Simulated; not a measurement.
# RbFeS2: which magnetic order is lowest

Wanted: the moments of RbFeS2 and the energy of each order that was tried.

Program: an electronic-structure code. Level of theory: r²SCAN with U = 1.35 eV on Fe d; plane-wave spin-polarised DFT, collinear, default PAW files, self-consistent single point. Results are calculated unless marked as measured.

In doubt: couplings from runs with rigid moments are approximate, which bears on exchange couplings and what follows from them.

## (1) Starting point

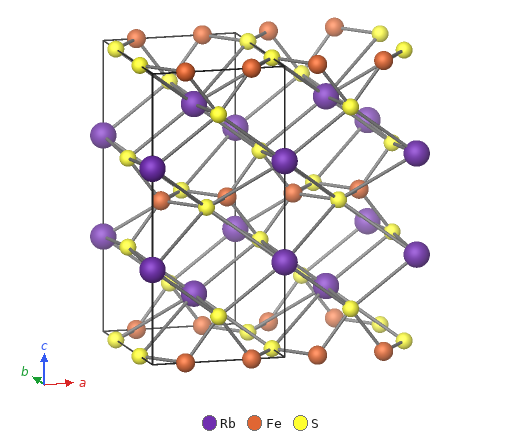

Start, viewed slightly off an axis; rubidium purple, iron orange, sulfur yellow. 2×1×1 cells are drawn. This picture shows the conventional cell, with its axes. Some periodic images of atoms are drawn too.

## (2) Order 1, typed as ferro ++

The first start has every moment pointing the same way.

File input.yaml:

```yaml
crystal:
  lattice:
    - [-2.67465315, 3.40603476, 5.76537869]
    - [2.67465315, -3.40603476, 5.76537869]
    - [2.67465315, 3.40603476, -5.76537869]
  atoms:
    - { symbol: Rb, position: [0.3260686, 0.3260686, 0.0] }
    - { symbol: Rb, position: [0.6739314, 0.6739314, 0.0] }
    - { symbol: Fe, position: [0.0, 0.25015677, 0.25015677], spin: 4.0 }
    - { symbol: Fe, position: [0.0, 0.74984323, 0.74984323], spin: 4.0 }
    - { symbol: S, position: [0.15294762, 0.65294762, 0.5] }
    - { symbol: S, position: [0.84705238, 0.34705238, 0.5] }
    - { symbol: S, position: [0.74446458, 0.0, 0.74446458] }
    - { symbol: S, position: [0.25553542, 0.0, 0.25553542] }
magnetization:
  spin_polarized: true
kpoints:
  mp_grid: { grid: [6, 6, 6] }
hamiltonian:
  xc: r2scan
  hubbard:
    sites: [{ species: Fe, l: d, u_eff: 1.35 }]
    projectors: ortho-atomic
scf:
  occupations: { method: fermi_dirac, width: 0.02 }
checkpoint:
  write: ground.run
  compress: false
  write_wavefunctions: false
  write_every: 100000
```

On the command line:

```console
$ dft run input.yaml --threads 4 --pin off --max-ram 8192MiB --backend cpu --events-out ev --progress --plain --runs-dir out
```

Numbers of over 12 decimals in the logs are rounded to 6 here.

The log of the run:

```text
Engine: dft, aarch64-unknown-linux-gnu
Pseudopotentials: kind: paw
Pseudopotential: Rb, paw, valence charge 9, recommended cutoff 500 eV (meta_gga), Rb.paw
Pseudopotential: Fe, paw, valence charge 16, recommended cutoff 500 eV (meta_gga), Fe.paw
Pseudopotential: S, paw, valence charge 6, recommended cutoff 500 eV (meta_gga), S.paw
Functional definition: r2SCAN
  parameter k0 = 0.174
  parameter k1 = 0.065
  parameter a1 = 4.9479
  exchange = r2scan_x(k0 = k0, k1 = k1, a1 = a1)
  correlation = r2scan_c
Crystal: 8 atoms, lattice volume = 210.090 Å³
Basis set: ecut = 500 eV, 5277 PW (Γ), exchange–correlation on 216×216×216 points (64 copies of the dense FFT grid, shifted against one another)
Bands: 50, of which v1, the nominal top of the filled ones, is band 37 counted from 1 (36 counted from 0)
Symmetry: 8 space group operations
Space group: Immm (ITA 71), of the structure as read, at distance tolerance 5.9e-5 Å
Magnetic group: BNS 71.533 (UNI 631), of the structure as read, at distance tolerance 5.9e-5 Å
k-points: 46 of 216
Non-local potential: Rb, projectors of the file, l = 0: 3, l = 1: 2, l = 2: 2
Non-local potential: Fe, projectors of the file, l = 0: 3, l = 1: 2, l = 2: 3, l = 3: 1
Non-local potential: S, projectors of the file, l = 0: 2, l = 1: 2, l = 2: 2
PAW form: soft (Blöchl's): semilocal exchange-correlation on the pseudo side does not see the compensation charge
PAW frozen core: Rb, regenerated for the run's functional (the file was generated under x = pbe(κ = 0.804, μ = 0.219515), c = pbe(β = 0.066725))
PAW frozen core: Fe, regenerated for the run's functional (the file was generated under x = pbe(κ = 0.804, μ = 0.219515), c = pbe(β = 0.066725))
PAW frozen core: S, regenerated for the run's functional (the file was generated under x = pbe(κ = 0.804, μ = 0.219515), c = pbe(β = 0.066725))
PAW one-centre angular grid: Rb, 302 points (default); XC on 160 Gauss nodes
PAW one-centre angular grid: Fe, 590 points (default); XC on 160 Gauss nodes
PAW one-centre angular grid: S, 302 points (default); XC on 160 Gauss nodes
Initial density: superposition of atomic densities (chi_scale 0.1, normalization cell, long waves kept (reshape's long-wave potential 0.01 eV rms))
Starting moments: Σ|m| = 8 μB on 2 of 8 sites
Initial wavefunctions: pseudopotential atomic-orbital guess
Functional: x = r2scan, c = r2scan; τ floored in thin density (d = 2e-4 eV/Å³)
SCF iter   1: F=—  HF=-19155.539364 eV  |F-HF|=—  |Δ(HF+E_count)|=         —  Δρ=2.38e-2 (↑1.50e-2 ↓2.38e-2)  dr2=3.33e0  dr2_τ=8.16e-2  dr2_m=2.38e-1  M=8.987 μB ∫|m|=9.061 μB  β_m=1.00  ethr=3.10e-3  ⟨swp⟩=7.9  Hψ=19936  notcnv=0  defer=2
preconditioner: auto → Kerker (q_TF=auto, 2.293 Å⁻¹)  [metal: Δε(μ)=0.007 eV  Ē_g=10.904 eV  σ=0.020 eV  W_gap=0.09  n_scr=46 (ndim 8)  ℏωp=18.8 eV  f_vac=0.000  D(μ)=2.94/eV (n_scr^D=14)]
[...]
SCF iter   4: F=—  HF=-19156.204972 eV  |F-HF|=—  |Δ(HF+E_count)|=   1.18e-2  Δρ=6.01e-3 (↑3.80e-3 ↓6.01e-3)  dr2=1.20e-1  dr2_τ=4.03e-3  dr2_m=2.60e-2  M=8.893 μB ∫|m|=9.045 μB  β_m=0.30  ethr=9.81e-4  ⟨swp⟩=2.9  Hψ=7823  notcnv=0  defer=478  κ⁻¹=1.4e-3(r=3)
SCF iter   5: F=—  HF=-19156.307740 eV  |F-HF|=—  |Δ(HF+E_count)|=   1.03e-1  Δρ=3.71e-3 (↑3.71e-3 ↓1.56e-3)  dr2=5.54e-2  dr2_τ=6.00e-4  dr2_m=6.95e-3  M=8.968 μB ∫|m|=9.125 μB  β_m=1.00  ethr=1.63e-4  ⟨swp⟩=3.3  Hψ=8292  notcnv=0  defer=472  κ⁻¹=3.8e-4(r=4)
SCF iter   6: F=—  HF=-19156.374943 eV  |F-HF|=—  |Δ(HF+E_count)|=   6.72e-2  Δρ=1.76e-3 (↑1.76e-3 ↓1.22e-3)  dr2=9.81e-3  dr2_τ=1.75e-4  dr2_m=2.51e-3  M=8.958 μB ∫|m|=9.130 μB  β_m=0.30  ethr=7.48e-5  ⟨swp⟩=2.8  Hψ=8604  notcnv=0  defer=472  κ⁻¹=2.6e-4(r=5)
SCF iter   7: F=—  HF=-19156.398724 eV  |F-HF|=—  |Δ(HF+E_count)|=   2.38e-2  Δρ=1.66e-3 (↑1.66e-3 ↓7.14e-4)  dr2=8.24e-3  dr2_τ=5.59e-5  dr2_m=1.09e-3  M=8.977 μB ∫|m|=9.148 μB  β_m=1.00  ethr=1.33e-5  ⟨swp⟩=2.0  Hψ=8260  notcnv=0  defer=472  κ⁻¹=4.4e-5(r=6)
SCF iter   8: F=—  HF=-19156.412968 eV  |F-HF|=—  |Δ(HF+E_count)|=   1.42e-2  Δρ=1.30e-3 (↑4.08e-4 ↓1.30e-3)  dr2=2.50e-3  dr2_τ=6.07e-5  dr2_m=1.23e-3  M=8.954 μB ∫|m|=9.129 μB  β_m=0.30  ethr=1.11e-5  ⟨swp⟩=2.0  Hψ=7337  notcnv=0  defer=472  κ⁻¹=4.1e-5(r=7)
SCF iter   9: F=—  HF=-19156.417065 eV  |F-HF|=—  |Δ(HF+E_count)|=   4.10e-3  Δρ=1.23e-3 (↑2.58e-4 ↓1.23e-3)  dr2=2.51e-3  dr2_τ=3.59e-5  dr2_m=1.01e-3  M=8.949 μB ∫|m|=9.126 μB  β_m=1.20  ethr=3.38e-6  ⟨swp⟩=2.7  Hψ=7901  notcnv=0  defer=472
Mixer restart at iter 9: flushing history
spin-set hold released at iteration 9 (site moments contracting): the magnetisation degrees of freedom join the quasi-Newton model from the next iteration; the mixer history was flushed
[...]
SCF 1 converged in 33 iterations: F = -19156.417427 eV  dr2 = 1.41e-8
[...]
Following the negative reading down, search 1: the free energy F (with its fill's electron-count term) along its direction. At the converged state itself: F - F(close) = -3.020e-10 eV
  point 1 (+, 4.0e-4 eV away): F - F(close) = -1.206e-4 eV
  point 2 (+, 1.6e-3 eV away): F - F(close) = -5.099e-4 eV
  point 3 (+, 6.4e-3 eV away): F - F(close) = -2.219e-3 eV
  point 4 (+, 2.6e-2 eV away): F - F(close) = -9.418e-3 eV
  point 5 (+, 1.0e-1 eV away): F - F(close) = -3.355e-2 eV
  point 6 (+, 4.1e-1 eV away): F - F(close) = -9.917e-2 eV
  point 7 (+, 1.6e0 eV away): F - F(close) = -2.122e-2 eV
  point 8 (-, 2.6e-2 eV away): F - F(close) = -3.144e-3 eV
  point 9 (-, 1.0e-1 eV away): F - F(close) = +2.338e-3 eV
[...]
Starting moments: Σ|m| = 8 μB on 2 of 8 sites; this step starts from the density that it was given
[...]
spin=Collinear: Kerker preconditioning applied to the charge; magnetization (m = ρ↑ − ρ↓) channel mixes plain (no charge-response kernel on spin).
[...]
SCF 2 converged in 14 iterations: F = -19156.546091 eV  dr2 = 9.17e-8
The result is that of the SCF that stage 1 started: 0.13 eV lower in free energy than the state whose close was followed first; 33 iterations were spent on what was left
Symmetry: 4 space group operations
k-points: 68 of 216
[...]
spin=Collinear: Kerker preconditioning applied to the charge; magnetization (m = ρ↑ − ρ↓) channel mixes plain (no charge-response kernel on spin).
[...]
SCF 3 converged in 6 iterations: F = -19156.546091 eV  dr2 = 2.32e-8
```

Elapsed: 8.3 min, on 4 threads of Arm Neoverse V2, shared host; peak memory 4.7 GiB.

The column dr2 measures how far the density is from self-consistency, as an energy; F and HF (Harris–Foulkes) agree once it is small.

The run was cut off at the time limit after its SCF loop had closed; no result of it is taken.

## (3) Start 2: antiferro +−

Now an order with opposed moments, at the same cutoff and smearing.

input.yaml, as its differences from that of step 2:

```diff
@@ -9,3 +9,3 @@
     - { symbol: Fe, position: [0.0, 0.25015677, 0.25015677], spin: 4.0 }
-    - { symbol: Fe, position: [0.0, 0.74984323, 0.74984323], spin: 4.0 }
+    - { symbol: Fe, position: [0.0, 0.74984323, 0.74984323], spin: -4.0 }
     - { symbol: S, position: [0.15294762, 0.65294762, 0.5] }
```

The log of the run:

```text
[...]
Crystal: 8 atoms, lattice volume = 210.090 Å³
Basis set: ecut = 500 eV, 5277 PW (Γ), exchange–correlation on 216×216×216 points (64 copies of the dense FFT grid, shifted against one another)
Bands: 50, of which v1, the nominal top of the filled ones, is band 37 counted from 1 (36 counted from 0)
Symmetry: 4 space group operations
[...]
k-points: 46 of 216 (time reversal used)
[...]
Starting moments: Σ|m| = 8 μB on 2 of 8 sites
Starting magnetic order: antiferromagnet; an inversion exchanges its spin sublattices: spin-degenerate at every k-point
[...]
SCF iter   1: F=—  HF=-19157.019485 eV  |F-HF|=—  |Δ(HF+E_count)|=         —  Δρ=1.76e-2 (↑1.76e-2 ↓1.76e-2)  dr2=2.86e0  dr2_τ=8.17e-2  dr2_m=1.05e-1  M=0.000 μB ∫|m|=7.714 μB  β_m=1.00  ethr=3.10e-3  ⟨swp⟩=7.8  Hψ=20351  notcnv=0  defer=7
[...]
spin=Collinear: Resta preconditioning applied to the charge; magnetization (m = ρ↑ − ρ↓) channel mixes plain (no charge-response kernel on spin).
SCF iter   2: F=—  HF=-19157.539933 eV  |F-HF|=—  |Δ(HF+E_count)|=   5.20e-1  Δρ=1.07e-2 (↑1.07e-2 ↓1.07e-2)  dr2=1.09e0  dr2_τ=5.05e-3  dr2_m=2.81e-2  M=0.000 μB ∫|m|=7.615 μB  β_m=0.30  ethr=3.10e-3  ⟨swp⟩=2.2  Hψ=7333  notcnv=0  defer=734  κ⁻¹=1.0e0(r=1)
[...]
SCF iter  16: F=-19157.862216 eV  HF=-19157.862216 eV  |F-HF|=4.58e-9  |Δ(HF+E_count)|=   8.92e-7  Δρ=3.54e-6 (↑3.54e-6 ↓3.46e-6)  dr2=7.43e-8  dr2_τ=6.64e-10  dr2_m=1.17e-8  M=0.000 μB ∫|m|=7.627 μB  ethr=1.35e-10  ⟨swp⟩=1.9  Hψ=12549  notcnv=0
SCF 1 converged in 16 iterations: F = -19157.862216 eV  dr2 = 7.43e-8
[...]
this state was not tested for a lower state beside it, because the mixer in use, unlike msr1, does not test its closes by its own steps (another_mixer; see scf.mixing.algorithm and scf.lower_state_search)
SCF converged after 16 iterations
Magnetization: 0.0000 μB (37.0000 up, 37.0000 down)
Absolute magnetization: 7.6381 μB (∫|ρ↑−ρ↓|, with the PAW one-centre terms)
[...]
Per-site moments (μB) at R_I (Å): [(5.290761951900994e-8, 1.376703), (5.290761974587807e-8, 1.376703), (3.303715, 0.905699), (-3.303723, 0.905699), (1.2809898879100828e-6, 0.912781), (1.2809898877585135e-6, 0.912781), (1.5337719782975868e-6, 0.905699), (1.5337719790536133e-6, 0.905699)]
Free energy (F): -19157.862216 eV
[...]
Internal energy: -19157.862216 eV  (E = F + TS)
E sigma→0 (E₀):  -19157.862216 eV
Fermi energy:    5.842019 eV
[...]
Occupation matrices written to <dir>
```

Run time: 65 s. Hardware: 4 threads; peak memory 1.8 GiB.

Site moment by atom:

| atom | site moment (μB) |
| --- | --- |
| Rb1 | 0.00 |
| Rb2 | 0.00 |
| Fe3 | 3.30 |
| Fe4 | -3.30 |
| S5 | 0.00 |
| S6 | 0.00 |
| S7 | 0.00 |
| S8 | 0.00 |

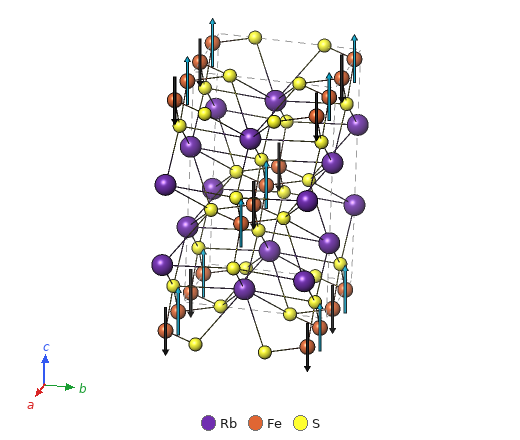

Site moment as arrows, the longest 3.30 μB. Up and down stand for the sign. Arrows give size and sign along the axis of quantisation, drawn up and down the page. The two directions have two colours. 2×1×1 conventional cells are drawn. Some periodic images of atoms are drawn too.

The run ends antiferromagnetic, with moments up to 3.30 μB.

## (4) Order 3, typed as antiferro q=(0,0,1/2) +−+−

Wavevectors q are in fractions of the reciprocal vectors of the first cell as typed.

To compare like with like, the orbital state of the lowest run so far is carried over.

The cell is doubled to 16 atoms to hold this order.

File input.yaml:

```yaml
crystal:
  lattice:
    - [-2.67465315, 3.40603476, 5.76537869]
    - [2.67465315, -3.40603476, 5.76537869]
    - [5.3493063, 6.81206952, -11.53075738]
  atoms:
    - { symbol: Rb, position: [0.3260686, 0.3260686, 0.0] }
    - { symbol: Rb, position: [0.3260686, 0.3260686, 0.5] }
    - { symbol: Rb, position: [0.6739314, 0.6739314, 0.0] }
    - { symbol: Rb, position: [0.6739314, 0.6739314, 0.5] }
    - { symbol: Fe, position: [0.0, 0.25015677, 0.125078385], spin: 4.0 }
    - { symbol: Fe, position: [0.0, 0.25015677, 0.625078385], spin: -4.0 }
    - { symbol: Fe, position: [0.0, 0.74984323, 0.374921615], spin: 4.0 }
    - { symbol: Fe, position: [0.0, 0.74984323, 0.874921615], spin: -4.0 }
    - { symbol: S, position: [0.15294762, 0.65294762, 0.25] }
    - { symbol: S, position: [0.15294762, 0.65294762, 0.75] }
    - { symbol: S, position: [0.84705238, 0.34705238, 0.25] }
    - { symbol: S, position: [0.84705238, 0.34705238, 0.75] }
    - { symbol: S, position: [0.74446458, 0.0, 0.37223229] }
    - { symbol: S, position: [0.74446458, 0.0, 0.87223229] }
    - { symbol: S, position: [0.25553542, 0.0, 0.12776771] }
    - { symbol: S, position: [0.25553542, 0.0, 0.62776771] }
magnetization:
  spin_polarized: true
kpoints:
  mp_grid: { grid: [6, 6, 3] }
hamiltonian:
  xc: r2scan
  hubbard:
    occupation_matrices:
      a2_more:
        matrix:
          - [0.9695, 0.0, 0.0, -0.0032, 0.0]
          - [0.0, 0.9854, 0.0, 0.0, 0.0]
          - [0.0, 0.0, 0.9951, 0.0, 0.0]
          - [-0.0032, 0.0, 0.0, 0.9737, 0.0]
          - [0.0, 0.0, 0.0, 0.0, 0.9812]
      a2_less:
        matrix:
          - [0.3494, 0.0, 0.0, 0.0754, 0.0]
          - [0.0, 0.3693, 0.0, 0.0, 0.0]
          - [0.0, 0.0, 0.1765, 0.0, 0.0]
          - [0.0754, 0.0, 0.0, 0.2597, 0.0]
          - [0.0, 0.0, 0.0, 0.0, 0.4039]
      a3_more:
        matrix:
          - [0.9695, 0.0, 0.0, -0.0032, 0.0]
          - [0.0, 0.9854, 0.0, 0.0, 0.0]
          - [0.0, 0.0, 0.9951, 0.0, 0.0]
          - [-0.0032, 0.0, 0.0, 0.9737, 0.0]
          - [0.0, 0.0, 0.0, 0.0, 0.9812]
      a3_less:
        matrix:
          - [0.3494, 0.0, 0.0, 0.0754, 0.0]
          - [0.0, 0.3693, 0.0, 0.0, 0.0]
          - [0.0, 0.0, 0.1765, 0.0, 0.0]
          - [0.0754, 0.0, 0.0, 0.2597, 0.0]
          - [0.0, 0.0, 0.0, 0.0, 0.4039]
    sites:
      - { site: 4, l: d, u_eff: 1.35, starting_ns: [{ spin: up, occupation_matrix: a2_more }, { spin: down, occupation_matrix: a2_less }] }
      - { site: 5, l: d, u_eff: 1.35, starting_ns: [{ spin: up, occupation_matrix: a2_less }, { spin: down, occupation_matrix: a2_more }] }
      - { site: 6, l: d, u_eff: 1.35, starting_ns: [{ spin: up, occupation_matrix: a3_more }, { spin: down, occupation_matrix: a3_less }] }
      - { site: 7, l: d, u_eff: 1.35, starting_ns: [{ spin: up, occupation_matrix: a3_less }, { spin: down, occupation_matrix: a3_more }] }
    projectors: ortho-atomic
scf:
  occupations: { method: fermi_dirac, width: 0.02 }
  lower_state_search: "off"
checkpoint:
  write: ground.run
  compress: false
  write_wavefunctions: false
  write_every: 100000
```

The log of the run:

```text
[...]
Crystal: 16 atoms, lattice volume = 420.179 Å³
Basis set: ecut = 500 eV, 10615 PW (Γ), exchange–correlation on 216×216×432 points (64 copies of the dense FFT grid, shifted against one another)
Bands: 99, of which v1, the nominal top of the filled ones, is band 74 counted from 1 (73 counted from 0)
Symmetry: 4 space group operations
[...]
k-points: 34 of 108
[...]
--- Specified on-site occupations, and those of the state reported ---
  electrons in the specified blocks: 25.8548 specified, 25.5737 found
  site 4 (l=d) ↓: largest change of an orbital's occupation 0.1351; electrons 1.5588 specified, 1.4566 found; spectral distance 0.0503
[...]
site 5 (l=d) ↑: largest change of an orbital's occupation 0.1351; electrons 1.5588 specified, 1.4566 found; spectral distance 0.0503
[...]
Occupation matrices written to <dir>
[key lines of the parts left out:]
SCF converged after 15 iterations
Magnetization: 0.0000 μB (74.0000 up, 74.0000 down)
Free energy (F): -38314.420712 eV
Fermi energy:    5.349256 eV
```

Run time: 80 s. Hardware: 4 threads; peak memory 4.5 GiB.

Site moment by atom:

| atom | site moment (μB) |
| --- | --- |
| Rb1 | 0.00 |
| Rb2 | 0.00 |
| Rb3 | 0.00 |
| Rb4 | 0.00 |
| Fe5 | 3.43 |
| Fe6 | -3.43 |
| Fe7 | 3.43 |
| Fe8 | -3.43 |
| S9 | 0.24 |
| S10 | -0.24 |
| S11 | 0.24 |
| S12 | -0.24 |
| S13 | 0.00 |
| S14 | 0.00 |
| S15 | 0.00 |
| S16 | 0.00 |

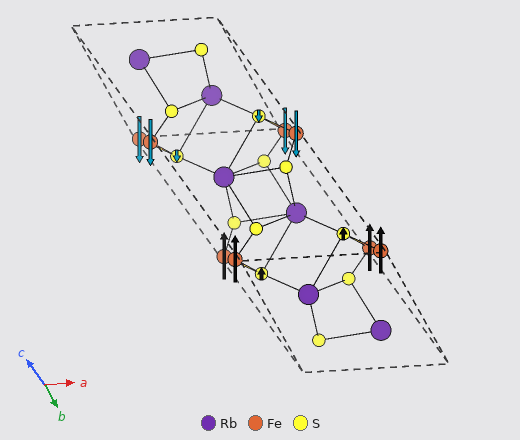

Site moment as arrows, the longest 3.43 μB. Up and down stand for the sign. Arrows give size and sign along the axis of quantisation, drawn up and down the page. Each arrow also spans its atom, so small moments look longer than they are. The two directions have two colours. Some periodic images of atoms are drawn too.

The run ends antiferromagnetic, with moments up to 3.43 μB.

## (5) Ranking

Lowest of the starts tried; no proof of the ground state. Ranking, by row:

| typed order | final state | order kept | energy over the lowest (meV an atom) | energy (meV a magnetic atom) | largest moment (μB) | net moment (μB a cell) | atoms |
| --- | --- | --- | --- | --- | --- | --- | --- |
| antiferro +- | antiferromagnetic | yes | 0 | 0 | 3.304 | 0 | 8 |
| antiferro q=(0,0,1/2) +-+- | antiferromagnetic | yes | 81.48 | 325.9 | 3.433 | 0 | 16 |

## (6) Summary of results

```json
{
  "lowest state found": "antiferromagnetic (typed antiferro +−)",
  "largest site moment in that state": "3.30 μB",
  "net moment a cell in that state": "0 μB",
  "next state": "antiferromagnetic, 326 meV a magnetic atom higher"
}
```

**Reading.** Of the runs that finished, the antiferromagnetic state from the start «antiferro +−» lies lowest, with moments up to 3.30 μB, 326 meV a magnetic atom below the next, another antiferromagnetic state. The moments on Fe change by no more than 4 % between the orders, so they keep their size. A coupling run on the lowest state with moments reads a negative rotation (-2.1 meV a cell at q = (0.17, -0.17, 0.17) of its cell, a point of a coarse mesh), so another order, collinear or not, may lie lower; for orders in the ranking the self-consistent energies outweigh this reading. Not in the ranking, since the run did not finish: «ferro ++».

To bear in mind: Only 2 distinct end states were reached, which is no proof of the ground state: further patterns and wavevectors are not in the ranking. The cell is a computed entry of a database, at its computed volume; whether it is the phase that this substance takes at low temperature was not checked, so the results belong to this structure alone.

[Logs and program files are shortened in this print: banners, set-up blocks, solver, clock and traceback lines can be left out without a mark of their own.]

[Logs are printed without paths, hosts, clocks, repeated set-up lines and the standing remarks that a program may print on its own settings, such as how far it seeks lower states.]

[Hosts, paths, dates, database ids (printed as entryN), source tags and the programs' standing remarks are cut or masked in the printed files.]

[Where a cell is said to come from a database of computed structures, the database is the Materials Project.]
